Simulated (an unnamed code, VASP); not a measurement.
# RbSrCO3F: VASP beside the unnamed code

Wanted: the spread between two codes on one cell, functional and k mesh. The structure shown is frame 350 of VASP's trajectory.

Calculated with the unnamed code; plane waves, with VASP 6.6.1 beside it; single point at LDA.

## Step 1: The structure

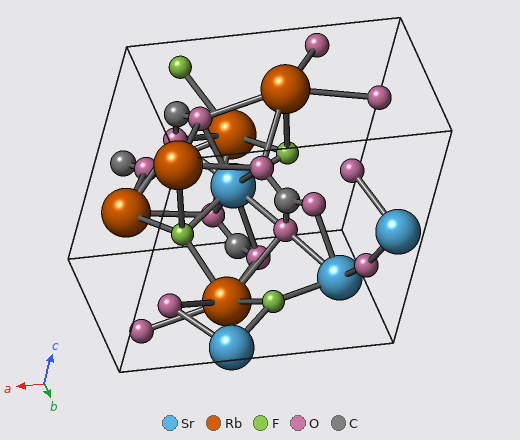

The starting structure, seen from a free direction (strontium blue, rubidium orange, fluorine green, oxygen pink, carbon grey). Some periodic images of atoms are drawn too.

## Step 2: VASP: dynamics, LDA

This run makes the geometry at which the two programs are then compared.

Lines of VASP's logs that name or quote its potential files are left out.

Input file INCAR:

```
SYSTEM = RbSrCO3F
PREC = Normal
ENCUT = 340
EDIFF = 1E-04
NELM = 120
ISMEAR = -1
SIGMA = 0.0603
LREAL = Auto
ALGO = VeryFast
GGA = CA
LWAVE = .FALSE.
LCHARG = .FALSE.
NCORE = 4
IBRION = 0
NSW = 350
POTIM = 1
TEBEG = 700
TEEND = 700
ISYM = 0
ISIF = 2
NELMIN = 4
MAXMIX = 40
NBLOCK = 1
RANDOM_SEED = 407437 0 0
NWRITE = 1
MDALGO = 2
SMASS = 1
```

Input file POSCAR:

```
RbSrCO3F
1.0
   -7.7968845256      4.5015333797      4.6995014286
    7.7968845256     -4.5015333797      4.6995014286
    2.5989615086      4.5015333797     -4.6995014286
Sr Rb F O C
4 4 4 12 4
Direct
    0.5833333334      0.4166666667      0.5000000000
    0.0833333334      0.9166666667      0.5000000000
    0.0833333334      0.4166666667      0.0000000000
    0.5833333334      0.9166666666      0.0000000000
    0.0000000000      0.0000000000      0.0000000000
    0.5000000000      0.5000000000      0.0000000000
    0.5000000000      0.0000000000      0.5000000000
    0.0000000000      0.5000000000      0.5000000000
    0.3333333334      0.1666666667      0.5000000000
    0.8333333334      0.6666666667      0.5000000000
    0.8333333334      0.1666666667      0.0000000000
    0.3333333334      0.6666666667      0.0000000000
    0.3450667302      0.4401334604      0.2852001906
    0.8450667302      0.9401334604      0.2852001906
    0.8450667302      0.4401334604      0.7852001906
    0.3450667302      0.9401334604      0.7852001906
    0.3450667302      0.6549332698      0.5000000000
    0.8450667302      0.1549332698      0.5000000000
    0.8450667302      0.6549332698      0.0000000000
    0.3450667302      0.1549332698      0.0000000000
    0.5598665396      0.6549332698      0.7147998094
    0.0598665396      0.1549332698      0.7147998094
    0.0598665396      0.6549332698      0.2147998094
    0.5598665396      0.1549332698      0.2147998094
    0.4166666667      0.5833333334      0.5000000000
    0.9166666667      0.0833333334      0.5000000000
    0.9166666667      0.5833333334      0.0000000000
    0.4166666667      0.0833333334      0.0000000000
```

Input file KPOINTS:

```
Automatic mesh
0
Gamma
1 1 1
0 0 0
```

Potentials, in the order of the species: Sr_sv, Rb_pv, F, O and C (LDA family, release 64).

Command:

```bash
$ mpirun -np 4 vasp_gam
```

Numbers of over 12 decimals in the logs are rounded to 6 here.

Output:

```text
[banner, memory and clock lines left out]
running    4 mpi-ranks, on    1 nodes
 distrk:  each k-point on    4 cores,    1 groups
 distr:  one band on    4 cores,    1 groups

 POSCAR found type information on POSCAR SrRbF O C
 POSCAR found :  5 types and      28 ions
 LDA part: xc-table for (Slater(with rela. corr.)+CA(PZ))
 , standard interpolation
 POSCAR, INCAR and KPOINTS ok, starting setup
 FFT: planning ... GRIDC
 FFT: planning ... GRID_SOFT
 FFT: planning ... GRID
 WAVECAR not read
 prediction of wavefunctions initialized - no I/O
 entering main loop
       N       E                     dE             d eps       ncg     rms          rms(c)
RMM:   1     0.299319496859E+04    0.29932E+04   -0.67864E+04   110   0.104E+03
RMM:   2     0.789919494811E+03   -0.22033E+04   -0.24905E+04   110   0.337E+02
RMM:   3     0.213998566642E+03   -0.57592E+03   -0.89843E+03   110   0.203E+02
RMM:   4    -0.450206031339E+02   -0.25902E+03   -0.29101E+03   110   0.140E+02
RMM:   5    -0.154710077919E+03   -0.10969E+03   -0.10558E+03   110   0.771E+01
RMM:   6    -0.197711577245E+03   -0.43001E+02   -0.37165E+02   110   0.478E+01
RMM:   7    -0.209201164747E+03   -0.11490E+02   -0.11371E+02   110   0.250E+01
RMM:   8    -0.213416600764E+03   -0.42154E+01   -0.39735E+01   110   0.152E+01
RMM:   9    -0.217192384577E+03   -0.37758E+01   -0.37189E+01   284   0.919E+00
RMM:  10    -0.217675349670E+03   -0.48297E+00   -0.47143E+00   388   0.358E+00
RMM:  11    -0.217775676620E+03   -0.10033E+00   -0.92571E-01   397   0.159E+00
RMM:  12    -0.217803134872E+03   -0.27458E-01   -0.25373E-01   397   0.886E-01    0.440E+01
RMM:  13    -0.201584539098E+03    0.16219E+02   -0.69145E+01   398   0.190E+01    0.344E+01
RMM:  14    -0.200303550629E+03    0.12810E+01   -0.24142E+00   335   0.367E+00    0.181E+01
RMM:  15    -0.199835035374E+03    0.46852E+00   -0.14072E+00   308   0.304E+00    0.160E+00
RMM:  16    -0.199834144952E+03    0.89042E-03   -0.20334E-01   308   0.825E-01    0.808E-01
RMM:  17    -0.199839594865E+03   -0.54499E-02   -0.11036E-01   288   0.657E-01    0.318E-01
RMM:  18    -0.199842478020E+03   -0.28832E-02   -0.38228E-02   345   0.312E-01    0.222E-01
RMM:  19    -0.199844466043E+03   -0.19880E-02   -0.19321E-02   314   0.268E-01    0.185E-01
RMM:  20    -0.199844827866E+03   -0.36182E-03   -0.96650E-03   312   0.158E-01    0.734E-02
RMM:  21    -0.199845198280E+03   -0.37041E-03   -0.38573E-03   301   0.102E-01    0.381E-02
RMM:  22    -0.199845359008E+03   -0.16073E-03   -0.17174E-03   216   0.641E-02    0.279E-02
RMM:  23    -0.199845425002E+03   -0.65994E-04   -0.79430E-04   188   0.496E-02
      1 T=   700. E= -.19740276E+03 F= -.19984543E+03 E0= -.19984543E+03  EK= 0.24427E+01 SP= 0.00E+00 SK= 0.00E+00
[... from here on, the cycles between the ionic steps are left out ...]
      2 T=   691. E= -.19740254E+03 F= -.19981589E+03 E0= -.19981589E+03  EK= 0.24134E+01 SP= -.33E-06 SK= 0.96E-10
      3 T=   669. E= -.19740204E+03 F= -.19973626E+03 E0= -.19973626E+03  EK= 0.23342E+01 SP= -.27E-04 SK= 0.64E-06
      4 T=   637. E= -.19740061E+03 F= -.19962381E+03 E0= -.19962381E+03  EK= 0.22233E+01 SP= -.15E-03 SK= 0.87E-05
    337 T=   418. E= -.19744247E+03 F= -.19870881E+03 E0= -.19870881E+03  EK= 0.14572E+01 SP= -.20E+00 SK= 0.11E-01
    338 T=   419. E= -.19744280E+03 F= -.19871717E+03 E0= -.19871717E+03  EK= 0.14613E+01 SP= -.20E+00 SK= 0.87E-02
    339 T=   421. E= -.19744317E+03 F= -.19872821E+03 E0= -.19872821E+03  EK= 0.14685E+01 SP= -.19E+00 SK= 0.64E-02
    340 T=   423. E= -.19744346E+03 F= -.19873873E+03 E0= -.19873873E+03  EK= 0.14757E+01 SP= -.18E+00 SK= 0.44E-02
    341 T=   424. E= -.19744352E+03 F= -.19874549E+03 E0= -.19874549E+03  EK= 0.14800E+01 SP= -.18E+00 SK= 0.29E-02
    342 T=   424. E= -.19744343E+03 F= -.19874706E+03 E0= -.19874706E+03  EK= 0.14798E+01 SP= -.18E+00 SK= 0.16E-02
    343 T=   423. E= -.19744327E+03 F= -.19874501E+03 E0= -.19874501E+03  EK= 0.14765E+01 SP= -.18E+00 SK= 0.74E-03
[...]
WARNING in EDDRMM: call to ZHEGV failed, returncode =   8  4     38
    344 T=   423. E= -.19744312E+03 F= -.19874391E+03 E0= -.19874391E+03  EK= 0.14747E+01 SP= -.17E+00 SK= 0.20E-03
    345 T=   424. E= -.19744293E+03 F= -.19874946E+03 E0= -.19874946E+03  EK= 0.14801E+01 SP= -.17E+00 SK= 0.80E-06
    346 T=   429. E= -.19744281E+03 F= -.19876601E+03 E0= -.19876601E+03  EK= 0.14970E+01 SP= -.17E+00 SK= 0.15E-03
    347 T=   437. E= -.19744299E+03 F= -.19879480E+03 E0= -.19879480E+03  EK= 0.15264E+01 SP= -.18E+00 SK= 0.62E-03
    348 T=   449. E= -.19744335E+03 F= -.19883369E+03 E0= -.19883369E+03  EK= 0.15662E+01 SP= -.18E+00 SK= 0.14E-02
    349 T=   462. E= -.19744367E+03 F= -.19887885E+03 E0= -.19887885E+03  EK= 0.16130E+01 SP= -.18E+00 SK= 0.24E-02
Information: wavefunction orthogonal band   97  0.8980
Information: wavefunction orthogonal band  100  0.8946
Information: wavefunction orthogonal band  103  0.8657
 bond charge predicted
 prediction of wavefunctions
       N       E                     dE             d eps       ncg     rms          rms(c)
RMM:   1    -0.198925667199E+03   -0.46857E-01   -0.56105E-02   233   0.461E-01    0.444E-02
RMM:   2    -0.198926513001E+03   -0.84580E-03   -0.86318E-03   311   0.206E-01    0.331E-02
RMM:   3    -0.198926659204E+03   -0.14620E-03   -0.15888E-03   290   0.810E-02    0.282E-02
RMM:   4    -0.198926685158E+03   -0.25954E-04   -0.35680E-04   170   0.391E-02
    350 T=   477. E= -.19744382E+03 F= -.19892669E+03 E0= -.19892669E+03  EK= 0.16631E+01 SP= -.18E+00 SK= 0.36E-02
Information: wavefunction orthogonal band   94  0.8777
Information: wavefunction orthogonal band  109  0.8639
 bond charge predicted
 prediction of wavefunctions
 wavefunctions rotated
```

Parts of OUTCAR (step 2):

```text
ion  position               nearest neighbor table
   1  0.583  0.417  0.500-   9 2.35  10 2.35  15 2.61  24 2.61  19 2.61  20 2.61  13 2.61  21 2.61
                            27 3.00  28 3.00  25 3.00   8 3.81   6 3.81   5 3.81   7 3.81   5 3.81
   2  0.083  0.917  0.500-   9 2.35  10 2.35  16 2.61  23 2.61  20 2.61  19 2.61  14 2.61  22 2.61
                            28 3.00  27 3.00  26 3.00   7 3.81   5 3.81   6 3.81   8 3.81   6 3.81
   3  0.083  0.417  0.000-  11 2.35  12 2.35  13 2.61  22 2.61  17 2.61  18 2.61  15 2.61  23 2.61
                            25 3.00  26 3.00  27 3.00   6 3.81   8 3.81   7 3.81   5 3.81   7 3.81
   4  0.583  0.917  0.000-  12 2.35  11 2.35  14 2.61  21 2.61  18 2.61  17 2.61  16 2.61  24 2.61
                            26 3.00  25 3.00  28 3.00   6 3.81   5 3.81   7 3.81   8 3.81   7 3.81
   5  0.000  0.000  0.000-  19 2.91  20 2.91  22 2.91  21 2.91  13 2.91  14 2.91  11 3.00   9 3.00
                            10 3.00   4 3.81  27 3.81   2 3.81  25 3.81   1 3.81  26 3.81  28 3.81
   6  0.500  0.500  0.000-  19 2.91  20 2.91  21 2.91  22 2.91  13 2.91  14 2.91  12 3.00  10 3.00
                             9 3.00   4 3.81  28 3.81   3 3.81   1 3.81  26 3.81   2 3.81  25 3.81
   7  0.500  0.000  0.500-  17 2.91  18 2.91  24 2.91  23 2.91  15 2.91  16 2.91   9 3.00  11 3.00
                            12 3.00  25 3.81   2 3.81  27 3.81   3 3.81  28 3.81   1 3.81  26 3.81
   8  0.000  0.500  0.500-  17 2.91  18 2.91  23 2.91  24 2.91  15 2.91  16 2.91  10 3.00  12 3.00
                            11 3.00  26 3.81   1 3.81   3 3.81  28 3.81  27 3.81   2 3.81  25 3.81
   9  0.333  0.167  0.500-   1 2.35   2 2.35   7 3.00   5 3.00   6 3.00
  10  0.833  0.667  0.500-   1 2.35   2 2.35   8 3.00   6 3.00   5 3.00
  11  0.833  0.167  0.000-   3 2.35   4 2.35   5 3.00   7 3.00   8 3.00
  12  0.333  0.667  0.000-   4 2.35   3 2.35   6 3.00   8 3.00   7 3.00
  13  0.345  0.440  0.285-  25 1.29   3 2.61   1 2.61   6 2.91   5 2.91
  14  0.845  0.940  0.285-  26 1.29   4 2.61   2 2.61   6 2.91   5 2.91
  15  0.845  0.440  0.785-  27 1.29   1 2.61   3 2.61   8 2.91   7 2.91
  16  0.345  0.940  0.785-  28 1.29   2 2.61   4 2.61   8 2.91   7 2.91
  17  0.345  0.655  0.500-  25 1.29   4 2.61   3 2.61   7 2.91   8 2.91
  18  0.845  0.155  0.500-  26 1.29   4 2.61   3 2.61   7 2.91   8 2.91
  19  0.845  0.655  0.000-  27 1.29   1 2.61   2 2.61   5 2.91   6 2.91
  20  0.345  0.155  0.000-  28 1.29   2 2.61   1 2.61   5 2.91   6 2.91
  21  0.560  0.655  0.715-  25 1.29   4 2.61   1 2.61   6 2.91   5 2.91
  22  0.060  0.155  0.715-  26 1.29   3 2.61   2 2.61   5 2.91   6 2.91
  23  0.060  0.655  0.215-  27 1.29   2 2.61   3 2.61   8 2.91   7 2.91
  24  0.560  0.155  0.215-  28 1.29   1 2.61   4 2.61   7 2.91   8 2.91
  25  0.417  0.583  0.500-  17 1.29  21 1.29  13 1.29   4 3.00   3 3.00   1 3.00   7 3.81   5 3.81
                             6 3.81   8 3.81   6 3.81   5 3.81
  26  0.917  0.083  0.500-  18 1.29  22 1.29  14 1.29   4 3.00   3 3.00   2 3.00   8 3.81   6 3.81
                             5 3.81   7 3.81   5 3.81   6 3.81
  27  0.917  0.583  0.000-  19 1.29  23 1.29  15 1.29   1 3.00   2 3.00   3 3.00   5 3.81   7 3.81
                             8 3.81   6 3.81   8 3.81   7 3.81
  28  0.417  0.083  0.000-  20 1.29  24 1.29  16 1.29   2 3.00   1 3.00   4 3.00   6 3.81   8 3.81
                             7 3.81   5 3.81   7 3.81   8 3.81

 Found      1 irreducible k-points:

   k-points           NKPTS =      1   k-points in BZ     NKDIM =      1   number of bands    NBANDS=    110

   dimension x,y,z NGX =    48 NGY =   48 NGZ =   32
   dimension x,y,z NGXF=    96 NGYF=   96 NGZF=   64

   ENCUT  =  340.0 eV  24.99 Ry    5.00 a.u.  15.27 15.27 10.54*2*pi/ulx,y,z

   NELECT =     184.0000    total number of electrons

 k-points in reciprocal lattice and weights: Automatic mesh
   0.00000000  0.00000000  0.00000000       1.000

 average (electrostatic) potential at core
       1 -38.3495       2 -38.6525       3 -38.0950       4 -38.6276       5 -13.5094
       6 -13.3575       7 -13.6955       8 -13.7889       9 -78.4138      10 -78.5788
      11 -78.4267      12 -78.2614      13 -75.9250      14 -76.2868      15 -76.4669
      16 -75.9447      17 -76.1808      18 -75.9983      19 -76.4160      20 -75.9962
      21 -76.0230      22 -75.9446      23 -76.0003      24 -76.4355      25 -61.4051
      26 -61.4089      27 -61.6412      28 -61.4678

 E-fermi :   0.7745

 k-point     1 :       0.0000    0.0000    0.0000
  band No.  band energies     occupation
    ...
     88      -1.9934      2.00000
     89      -1.4529      2.00000
     90      -1.2702      2.00000
     91      -1.2243      2.00000
     92      -0.7709      2.00000
     93       4.1040      0.00000
     94       5.1691      0.00000
     95       5.2440      0.00000
     96       5.8893      0.00000
     97       5.9522      0.00000
    ...

  Total      -39.0269537    -40.2661991    -45.8595477      4.2966436      0.5210339      0.4677843
  in kB     -142.1586007   -146.6726448   -167.0468361     15.6508461      1.8979049      1.7039394
  external PRESSURE =    -151.9593605 kB  Pullay stress =       0.0000000 kB

  energy-cutoff  :      340.00
  volume of cell :      439.85
      direct lattice vectors                 reciprocal lattice vectors
    -7.796884526  4.501533380  4.699501429     0.000000000  0.111073263  0.106394265
     7.796884526 -4.501533380  4.699501429     0.096192267  0.055536631  0.106394265
     2.598961509  4.501533380 -4.699501429     0.096192267  0.166609894  0.000000000

 POSITION                                       TOTAL-FORCE (eV/Angst)
 -----------------------------------------------------------------------------------
      0.07067      3.05144      2.32753        -0.519732     -0.645006      0.367510
      7.83133     -1.59619      2.32740        -0.039222      0.423583      0.592371
      2.64098     -1.44142      2.35502        -0.481705      0.024785      0.687655
      2.68273     -1.46014      6.95794        -0.433990     -0.373743      0.281468
      2.50898      4.36985      4.75775         0.364061      0.073005     -0.037870
     -0.09325      0.06622      4.77037         0.176107     -0.480664     -0.374718
     -2.59038      4.65250      0.00353        -0.036912     -0.245841     -0.095785
     -2.60383      4.37034      4.67162        -0.009335     -0.146446      0.061494
     -0.02190      3.00570      0.03089        -0.018724      0.068987     -0.383356
     -0.04068      2.62999      4.73985        -0.078713      0.573966     -0.353379
     -2.68170      7.34844      0.10490         0.176526      0.139937     -1.055968
      2.46387     -0.92571      4.69416         0.172153     -0.196039      0.091775
      1.48805      0.86343      2.39783        -0.291539      0.030793     -0.027254
      1.54423      0.80875      7.34856        -1.154383     -0.209582     -0.045921
     -1.17653      5.37564      2.47162        -1.295984     -1.898978     -0.335984
      6.76601      0.91445      1.90389        -0.633131     -0.171562      0.097881
      3.68600      0.89646      2.15878         0.642287      0.802382      0.092089
     -4.04526      5.29854      2.47658         0.732992     -0.690096      0.068806
      1.06409      5.34205      2.44920         0.304397     -0.348543     -0.270274
      1.13421      5.30387     -2.43142         0.301033      1.063750      0.111160
      2.48866      2.85650      2.34928         1.387374     -1.377500      0.000031
      2.69220      2.70972     -2.41763        -0.958764      0.011545      0.156771
      5.10422     -1.74850      2.56699         0.998740      0.103038     -0.451720
     -2.55605      2.80605      2.19980         0.825057      1.199848      0.243430
      2.58131      1.53664      2.31296        -1.006099      0.644212     -0.213996
     -5.15938      5.92837      2.47319         0.994176      1.341901     -0.166962
     -0.06431      5.94992      2.46655         0.696609      2.643482      0.922840
     -2.51510      1.54559      2.11556        -0.807791     -2.374771      0.029812
 -----------------------------------------------------------------------------------
    total drift:                                0.005488     -0.013558     -0.008094

  FREE ENERGIE OF THE ION-ELECTRON SYSTEM (eV)
  ---------------------------------------------------
  free  energy   TOTEN  =      -198.9266851582 eV

  energy  without entropy=     -198.9266851582  energy(sigma->0) =     -198.92668516
```

[end of part 1 of 2]

[Lines on the potential files, build, host, timing and source positions are cut from VASP's logs without a mark.]

[Logs are printed without paths, hosts, clocks, repeated set-up lines and the standing remarks that a program may print on its own settings, such as how far it seeks lower states.]

[Hosts, paths, dates, database ids (printed as entryN), source tags and the programs' standing remarks are cut or masked in the printed files.]
